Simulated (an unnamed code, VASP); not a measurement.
## Cross-check of SmS between VASP and the unnamed code

Aim: how closely do two programs agree when they are given the same cell, functional and k mesh?

Main program and level: unnamed code; plane waves, with VASP 6.6.1 beside it; single point at PBEsol, DFT+U.

In doubt: a part-filled 4f shell, where there is one, can sit in one of many states, so energies may not be the lowest and differences between runs may mislead; derivatives with an open 4f shell can jump between states, which bears on forces and vibrations.

**1. Starting point**

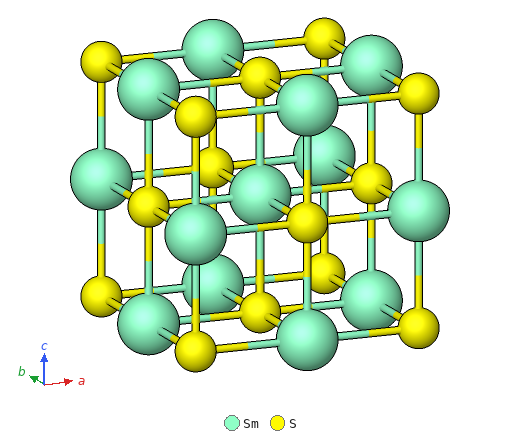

The starting structure, seen slightly off an axis (samarium green, sulfur yellow). This picture shows the conventional cell, with its axes. Some periodic images of atoms are drawn too.

**2. The unnamed code: single point, PBEsol, DFT+U**

The unnamed code runs on its default PAW (the set named soft_2) files.

With cell and atoms fixed, the geometry can't cause a difference; cores, projectors, grids and the points listed under the comparison can.

The input, input.yaml:

```yaml
crystal:
  lattice:
    - [0.0, 2.8310008525, 2.8310008525]
    - [2.8310008525, 0.0, 2.8310008525]
    - [2.8310008525, 2.8310008525, 0.0]
  atoms:
    - { symbol: Sm, position: [0.5, 0.5, 0.5], spin: 5.0 }
    - { symbol: S, position: [0.0, 0.0, 0.0] }
hamiltonian:
  xc: pbesol
  pseudopotentials: { kind: paw }
  hubbard: { sites: [{ species: Sm, l: f, u_eff: 6.0 }] }
magnetization:
  spin_polarized: true
kpoints:
  mp_grid: { grid: [10, 10, 10] }
scf:
  occupations: { method: gaussian, width: 0.05 }
  n_extra_bands: 8
output:
  forces: true
  stress: true
  eigenvalues: true
```

Started as:

```console
dft run input.yaml --threads 2 --pin off --max-ram 4608MiB --backend cpu --events-out ev --progress --plain --runs-dir out
```

Numbers of over 12 decimals in the logs are rounded to 6 here.

What it wrote:

```text
Sm: projections on atomic orbitals take those of the free atom [Kr 4d10] 4f6 5s2 5p6 5d0 6s2, of charge +0.00 (hamiltonian.pseudopotentials.projection_atoms); the dataset's partial waves leave at most 1.0e-3 of an orbital's norm unspanned inside its sphere
S: projections on atomic orbitals take those of the free atom [Ne] 3s2 3p4, of charge +0.00 (hamiltonian.pseudopotentials.projection_atoms); the dataset's partial waves leave at most 1.6e-7 of an orbital's norm unspanned inside its sphere
scf.n_extra_bands = 8 over 11 filled bands (N_el = 22.0): the run solves 19 bands
Engine: dft, aarch64-unknown-linux-gnu
Pseudopotentials: kind: paw
Pseudopotential: Sm, paw, valence charge 16, recommended cutoff 420 eV (normal), Sm.paw
Pseudopotential: S, paw, valence charge 6, recommended cutoff 420 eV (normal), S.paw
Functional definition: PBEsol
  exchange = pbesol_x
  correlation = pbesol_c
Crystal: 2 atoms, lattice volume = 45.378 Å³
Basis set: ecut = 420 eV, 893 PW (Γ), exchange–correlation on 54×54×54 points (8 copies of the dense FFT grid, shifted against one another)
Bands: 22, of which v1, the nominal top of the filled ones, is band 11 counted from 1 (10 counted from 0)
Symmetry: 48 space group operations
Space group: Fm-3m (ITA 225), of the structure as read, at distance tolerance 3.6e-5 Å
Magnetic group: BNS 225.116 (UNI 1618), of the structure as read, at distance tolerance 3.6e-5 Å
k-points: 47 of 1000
Non-local potential: Sm, projectors of the file, l = 0: 3, l = 1: 2, l = 2: 2, l = 3: 3
Non-local potential: S, projectors of the file, l = 0: 2, l = 1: 2, l = 2: 2
PAW form: soft (Blöchl's): semilocal exchange-correlation on the pseudo side does not see the compensation charge
PAW frozen core: Sm, regenerated for the run's functional, and the local potential with it (the file was generated under x = pbe(κ = 0.804, μ = 0.219515), c = pbe(β = 0.066725))
PAW frozen core: S, regenerated for the run's functional, and the local potential with it (the file was generated under x = pbe(κ = 0.804, μ = 0.219515), c = pbe(β = 0.066725))
PAW one-centre angular grid: Sm, 590 points (default); XC on 64 Gauss nodes
PAW one-centre angular grid: S, 110 points (default); XC on 64 Gauss nodes
Initial density: superposition of atomic densities (chi_scale 0.1, normalization cell, long waves kept (reshape's long-wave potential 0.00 eV rms))
Initial wavefunctions: pseudopotential atomic-orbital guess
Functional: x = pbesol(κ = 0.804, μ = 0.123457), c = pbesol(β = 0.046)
SCF iter   1: F=—  HF=-9032.359451 eV  |F-HF|=—  |Δ(HF+E_count)|=         —  Δρ=1.76e-2 (↑1.76e-2 ↓1.42e-2)  dr2=4.83e-1  dr2_m=1.62e-2  M=5.237 μB ∫|m|=5.293 μB  β_m=0.30  ethr=3.10e-3  ⟨swp⟩=5.6  Hψ=10109  notcnv=0  defer=51
preconditioner: auto → none  [insulator: Δε(μ)=0.060 eV  Ē_g=14.103 eV  σ=0.050 eV  W_gap=0.60  n_scr=14 (ndim 8)  ℏωp=24.7 eV  f_vac=0.000  D(μ)=0.50/eV (n_scr^D=0)  ε∞_Penn≈4.1]
SCF iter   2: F=—  HF=-9032.261939 eV  |F-HF|=—  |Δ(HF+E_count)|=   9.75e-2  Δρ=9.68e-3 (↑9.68e-3 ↓6.98e-3)  dr2=5.51e-2  dr2_m=7.49e-3  M=5.273 μB ∫|m|=5.322 μB  β_m=0.36  ethr=2.19e-3  ⟨swp⟩=2.8  Hψ=3716  notcnv=0
SCF iter   3: F=—  HF=-9032.339944 eV  |F-HF|=—  |Δ(HF+E_count)|=   7.80e-2  Δρ=5.16e-3 (↑5.16e-3 ↓4.02e-3)  dr2=2.13e-2  dr2_m=4.08e-3  M=5.283 μB ∫|m|=5.356 μB  β_m=0.44  ethr=2.50e-4  ⟨swp⟩=2.1  Hψ=3207  notcnv=0  defer=1
SCF iter   4: F=—  HF=-9032.338002 eV  |F-HF|=—  |Δ(HF+E_count)|=   1.94e-3  Δρ=1.93e-3 (↑1.57e-3 ↓1.93e-3)  dr2=2.04e-3  dr2_m=5.10e-4  M=5.287 μB ∫|m|=5.366 μB  β_m=0.48  ethr=9.69e-5  ⟨swp⟩=2.5  Hψ=4255  notcnv=0
SCF iter   5: F=—  HF=-9032.360396 eV  |F-HF|=—  |Δ(HF+E_count)|=   2.24e-2  Δρ=2.43e-3 (↑2.43e-3 ↓7.34e-4)  dr2=1.24e-3  dr2_m=9.38e-4  M=5.309 μB ∫|m|=5.399 μB  β_m=0.48  ethr=9.28e-6  ⟨swp⟩=2.5  Hψ=3770  notcnv=0
SCF iter   6: F=—  HF=-9032.370310 eV  |F-HF|=—  |Δ(HF+E_count)|=   9.91e-3  Δρ=1.83e-3 (↑1.83e-3 ↓3.02e-4)  dr2=1.11e-3  dr2_m=4.28e-4  M=5.321 μB ∫|m|=5.414 μB  β_m=0.74  ethr=5.61e-6  ⟨swp⟩=2.0  Hψ=3627  notcnv=0
SCF iter   7: F=—  HF=-9032.386363 eV  |F-HF|=—  |Δ(HF+E_count)|=   1.61e-2  Δρ=3.21e-4 (↑3.21e-4 ↓1.11e-4)  dr2=5.64e-5  dr2_m=1.09e-5  M=5.341 μB ∫|m|=5.437 μB  β_m=0.81  ethr=5.04e-6  ⟨swp⟩=2.1  Hψ=4132  notcnv=0
SCF iter   8: F=—  HF=-9032.390298 eV  |F-HF|=—  |Δ(HF+E_count)|=   3.94e-3  Δρ=1.00e-4 (↑1.00e-4 ↓4.97e-5)  dr2=2.00e-6  dr2_m=2.13e-6  M=5.346 μB ∫|m|=5.443 μB  β_m=0.90  ethr=2.56e-7  ⟨swp⟩=2.2  Hψ=4181  notcnv=0
SCF iter   9: F=—  HF=-9032.145918 eV  |F-HF|=—  |Δ(HF+E_count)|=         —  Δρ=5.93e-2 (↑5.93e-2 ↓6.92e-3)  dr2=1.46e0  dr2_m=3.85e-1  M=5.929 μB ∫|m|=6.057 μB  β_m=0.90  ethr=9.10e-9  ⟨swp⟩=2.1  Hψ=3055  notcnv=0
Mixer restart at iter 9: flushing history
[...]
SCF iter  14: F=—  HF=-9033.277104 eV  |F-HF|=—  |Δ(HF+E_count)|=   8.08e-3  Δρ=1.86e-3 (↑1.86e-3 ↓1.76e-4)  dr2=1.78e-3  dr2_m=3.45e-4  M=6.000 μB ∫|m|=6.151 μB  β_m=0.79  ethr=9.10e-9  ⟨swp⟩=4.9  Hψ=7872  notcnv=0
SCF iter  15: F=—  HF=-9033.279937 eV  |F-HF|=—  |Δ(HF+E_count)|=   2.83e-3  Δρ=9.09e-4 (↑9.09e-4 ↓1.53e-5)  dr2=3.42e-4  dr2_m=8.78e-5  M=6.000 μB ∫|m|=6.150 μB  β_m=0.90  ethr=9.10e-9  ⟨swp⟩=4.1  Hψ=6685  notcnv=0
SCF iter  16: F=—  HF=-9033.280370 eV  |F-HF|=—  |Δ(HF+E_count)|=   4.33e-4  Δρ=1.81e-4 (↑1.81e-4 ↓9.12e-6)  dr2=1.30e-5  dr2_m=3.50e-6  M=6.000 μB ∫|m|=6.150 μB  β_m=0.95  ethr=9.10e-9  ⟨swp⟩=3.3  Hψ=5276  notcnv=0
Bands: 19, of which v1, the nominal top of the filled ones, is band 11 counted from 1 (10 counted from 0)
Initial density: handed on by an earlier stage of this run
SCF iter   1: F=—  HF=-9033.282819 eV  |F-HF|=—  |Δ(HF+E_count)|=         —  Δρ=2.48e-2 (↑2.48e-2 ↓3.47e-4)  dr2=4.52e-2  dr2_m=6.57e-2  M=5.997 μB ∫|m|=6.151 μB  ethr=4.55e-6  ⟨swp⟩=8.7  Hψ=11741  notcnv=0  defer=14
iteration 1: the SCF starts in the orbital order of the open f shells that the search before it chose, by its bands or by converging an SCF in each of two, with that order's moments; the next order that was found lies 803 meV higher
preconditioner: auto → none  [insulator: Δε(μ)=0.102 eV  Ē_g=13.535 eV  σ=0.050 eV  W_gap=0.69  n_scr=14 (ndim 8)  ℏωp=24.7 eV  f_vac=0.000  D(μ)=0.04/eV (n_scr^D=0)  ε∞_Penn≈4.3]
SCF iter   2: F=—  HF=-9033.289333 eV  |F-HF|=—  |Δ(HF+E_count)|=   6.51e-3  Δρ=4.02e-3 (↑4.02e-3 ↓1.29e-3)  dr2=9.59e-3  dr2_m=1.38e-3  M=5.999 μB ∫|m|=6.159 μB  β_m=0.30  ethr=4.55e-6  ⟨swp⟩=2.6  Hψ=5029  notcnv=0
SCF iter   3: F=—  HF=-9033.286932 eV  |F-HF|=—  |Δ(HF+E_count)|=   2.40e-3  Δρ=1.56e-3 (↑1.56e-3 ↓8.09e-4)  dr2=1.24e-3  dr2_m=2.88e-4  M=5.995 μB ∫|m|=6.152 μB  β_m=0.26  ethr=4.55e-6  ⟨swp⟩=2.5  Hψ=3755  notcnv=0  defer=2
SCF iter   4: F=—  HF=-9033.286668 eV  |F-HF|=—  |Δ(HF+E_count)|=   2.64e-4  Δρ=6.60e-4 (↑1.94e-4 ↓6.60e-4)  dr2=6.30e-5  dr2_m=3.92e-5  M=5.996 μB ∫|m|=6.154 μB  β_m=0.63  ethr=4.55e-6  ⟨swp⟩=2.6  Hψ=3045  notcnv=0  defer=4
SCF iter   5: F=—  HF=-9033.286693 eV  |F-HF|=—  |Δ(HF+E_count)|=   2.54e-5  Δρ=4.69e-5 (↑4.69e-5 ↓1.74e-5)  dr2=7.70e-7  dr2_m=3.25e-7  M=5.996 μB ∫|m|=6.154 μB  β_m=0.57  ethr=2.87e-7  ⟨swp⟩=2.3  Hψ=2486  notcnv=0  defer=4
SCF iter   6: F=—  HF=-9033.286693 eV  |F-HF|=—  |Δ(HF+E_count)|=   3.88e-8  Δρ=2.13e-5 (↑2.13e-5 ↓8.81e-6)  dr2=1.74e-7  dr2_m=6.53e-8  M=5.996 μB ∫|m|=6.154 μB  β_m=0.59  ethr=4.55e-10  ⟨swp⟩=7.0  Hψ=8693  notcnv=0
SCF iter   7: F=-9033.286693 eV  HF=-9033.286693 eV  |F-HF|=3.24e-9  |Δ(HF+E_count)|=   1.56e-8  Δρ=9.91e-6 (↑9.91e-6 ↓2.30e-6)  dr2=2.17e-8  dr2_m=1.29e-8  M=5.996 μB ∫|m|=6.154 μB  ethr=4.55e-10  ⟨swp⟩=5.4  Hψ=6684  notcnv=0
SCF 1 converged in 7 iterations: F = -9033.286693 eV  dr2 = 2.17e-8
  greatest PAW one-centre occupation: 0.990 electrons in one spin orbital (limit 2), on the Sm atom at site 0 (counted from 0), in its partial waves of l = 0
SCF converged after 23 iterations (16 of them in the search for the orbital order of the open f shells)
Magnetization: 5.9958 μB (13.9979 up, 8.0021 down)
Absolute magnetization: 6.1544 μB (∫|ρ↑−ρ↓|, with the PAW one-centre terms)
Spin contamination: 0.0166 ħ² per cell (⟨S²⟩ above its minimum at these occupations)
Per-site moments (μB) at R_I (Å): [(5.755088, 1.167788), (-0.071241, 1.167788)]
Free energy (F): -9033.286693 eV
Harris-Foulkes:  -9033.286693 eV  (|F-HF|=3.24e-9)
Internal energy: -9033.286355 eV  (E = F + TS)
E sigma→0 (E₀):  -9033.286524 eV
Entropy (-TS):   -0.000339 eV (-0.169 meV/atom)
Fermi energy:    11.436637 eV
--- Per-component energies (eV) ---
  E_band       = 23.668951
  E_kinetic    = 444.501072
  E_local      = -1590.769270  (includes V_loc(G=0)·N_el)
  E_nonlocal   = 442.118059
  E_hartree    = 627.929519
  E_xc         = -272.159174
  E_vxc        = -280.939827  (∫ρ·V_xc dr)
  E_hubbard    = 0.379416  (on-site DFT+U / exact-exchange correction)
  E_vhub       = -16.992093  (the Hubbard potential's part of the band-sum identity)
  E_paw        = -6717.406311  (= ΣΔE_a)
  E_vpaw       = -230.114615  (= ΣTr[D̂ρ^β])
  E_aug_tail   = 0.000002  (compensation charges beyond the density's cutoff)
  E_ewald      = -1968.453375
  E_core_change = 0.573707  (= ΣΔE_core)
  E_smearing   = -0.000339  (= −TS)
  E_closure    = -0.000000  (closes the sum)
  Σ components = -9033.286693   (vs F -9033.286693, Δ=0.00e0)
--- Forces (eV/Å), atoms counted from 1 ---
  atom   1  Sm     0.00000000    -0.00000000    -0.00000000
  atom   2  S     -0.00000000     0.00000000     0.00000000
  max |Σ_I F_I| component: 4.19e-29 eV/Å
--- Stress (GPa, compression-positive) ---
        7.810613       0.000000       0.000000
        0.000000       7.810613       0.000000
       -0.000000       0.000000       7.810613
  P = ⅓ Tr σ = 7.8106 GPa (78.106 kbar)
--- Band table (eV; the first three rows and the last of 94) ---
  k-point 0 ↑: bands = [... 7 lower, 8.7969, 10.2606, 10.2606, 10.2606, 11.6847, 11.6847, 11.6847, 13.1027, ... 4 higher]
  k-point 1 ↑: bands = [... 7 lower, 8.7156, 10.2290, 10.2290, 10.2614, 11.3246, 11.4003, 11.4003, 13.2632, ... 4 higher]
  k-point 2 ↑: bands = [... 7 lower, 8.4969, 10.1577, 10.1577, 10.2635, 10.8781, 10.9829, 10.9829, 13.5284, ... 4 higher]
  k-point 46 ↓: bands = [... 7 lower, 8.8496, 13.5675, 15.4712, 17.1755, 17.9906, 18.9015, 19.4146, 19.9323, ... 4 higher]
Occupation matrices written to <dir>
```

The job ended after 67 s (2 threads of Arm Neoverse V2, shared host; peak memory 0.44 GiB; 2 min of CPU time).

The column dr2 measures how far the density is from self-consistency, as an energy; F and HF (Harris–Foulkes) agree once it is small.

The run ends at a pressure of 7.81 GPa.

[end of part 1 of 2]

[Lines on the potential files, build, host, timing and source positions are cut from VASP's logs without a mark.]

[Logs are printed without paths, hosts, clocks, repeated set-up lines and the standing remarks that a program may print on its own settings, such as how far it seeks lower states.]

[Hosts, paths, dates, database ids (printed as entryN), source tags and the programs' standing remarks are cut or masked in the printed files.]
